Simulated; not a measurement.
## Single-point calculation, with input and output: C$_{2}$H$_{4}$SSi

System: C$_{2}$H$_{4}$SSi.
Method: RKS PBE0-D4/def2-TZVPP.

The geometry comes from this level: PBE0-D4/def2-TZVP.

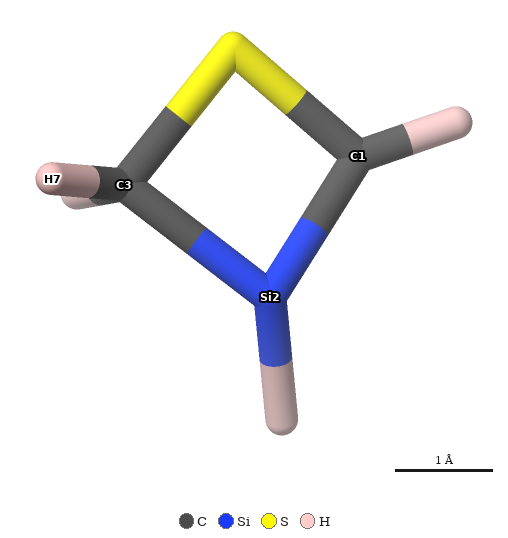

Fig. 1: The input geometry (stick view, seen on its broad side; atoms are numbered from 1 in the order of the input). Bond lengths as drawn: C–H 1.08 to 1.09 Å, C–S 1.73 to 1.81 Å, C–Si 1.76 to 1.91 Å and H–Si 1.49 Å.

**Results in brief**

| quantity | value |
| --- | --- |
| outcome | converged |
| total energy | −20841.9520 eV |
| mean-field energy | −20841.7770 eV |
| dispersion energy | −0.1750 eV |
| SCF solution under orbital rotations | stable |
| HOMO | −5.56 eV |
| LUMO | −1.93 eV |
| hardware | 2 threads of Arm Neoverse V1, 23 GiB of memory available, shared host |
| wall time | 3.6 s (CPU time 6.9 s) |
| peak memory | 0.42 GiB |

**Input file**
```yaml
crystal:
  periodic: [false, false, false]
  atoms:
    - {symbol: C, position_ang: [-0.910256, 1.005475, -0.258554]}
    - {symbol: Si, position_ang: [-0.724681, -0.425419, 0.745101]}
    - {symbol: C, position_ang: [0.854264, -0.700703, -0.295332]}
    - {symbol: S, position_ang: [0.296523, 0.596153, -1.427909]}
    - {symbol: H, position_ang: [-1.553218, 1.863726, -0.403383]}
    - {symbol: H, position_ang: [1.742342, -0.363013, 0.241598]}
    - {symbol: H, position_ang: [1.053334, -1.643019, -0.803518]}
    - {symbol: H, position_ang: [-0.721173, -0.387819, 2.235310]}
basis:
  gaussian: {orbitals: def2-TZVPP}
hamiltonian: {xc: pbe0, dispersion: d4}
output: {orbitals: {seedname: orbitals}}
```

Run as:
```bash
dft run in.yaml --threads 2 --pin off --events-out ev --progress --plain --max-ram 4352MiB
```

**Log**
```
Functional definition: PBE0
  name "PBE0"
  cite "Adamo & Barone, J. Chem. Phys. 110, 6158 (1999) doi:10.1063/1.478522"
  cite "Perdew, Burke & Ernzerhof, Phys. Rev. Lett. 77, 3865 (1996) doi:10.1103/PhysRevLett.77.3865"
  parent pbe
  parameter a = 0.25
  parameter kappa = 0.804
  parameter beta = 0.06672455060314922
  exchange = (1 - a)*pbe_x(kappa = kappa, mu = beta*pi^2/3) + a*exact_x
  correlation = pbe_c(beta = beta)
1202 factors; their error is unknown
mean field evaluation 1: about -20831.7527 eV, gradient 6.4e1 eV
mean field evaluation 2: about -20810.1921 eV, gradient 1.0e2 eV
mean field evaluation 4: about -20841.0778 eV, gradient 1.6e1 eV
mean field evaluation 8: about -20841.7558 eV, gradient 1.9e-1 eV
mean field evaluation 16: about -20841.7770 eV, gradient 1.6e-4 eV
mean field -20841.77696841 eV, -765.9211765252 hartree, gradient 4.7e-5 eV, S^2 0.000000; 0 other end points of the search recorded, 0 dependent functions left out
reference -20841.77699588 eV, -765.9211775349 hartree; 23, 23 occupied and 179, 179 virtual orbitals, 1202 factors
Total energy: -20841.95203791 eV, -765.9276102108 hartree
```

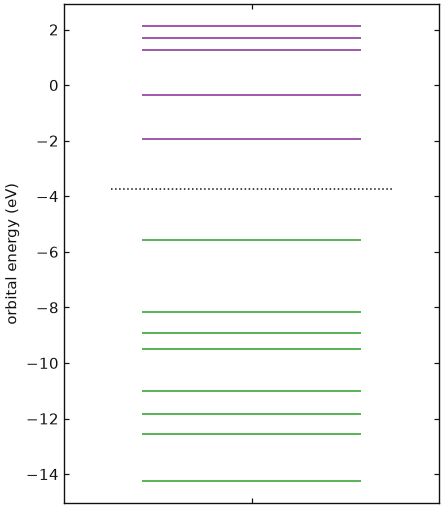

Fig. 2: Orbital energies near the frontier; the dotted line parts filled from empty levels, and levels within 0.02 eV of each other stand side by side. Highest filled −5.56 eV, lowest empty −1.93 eV, 3.63 eV apart.
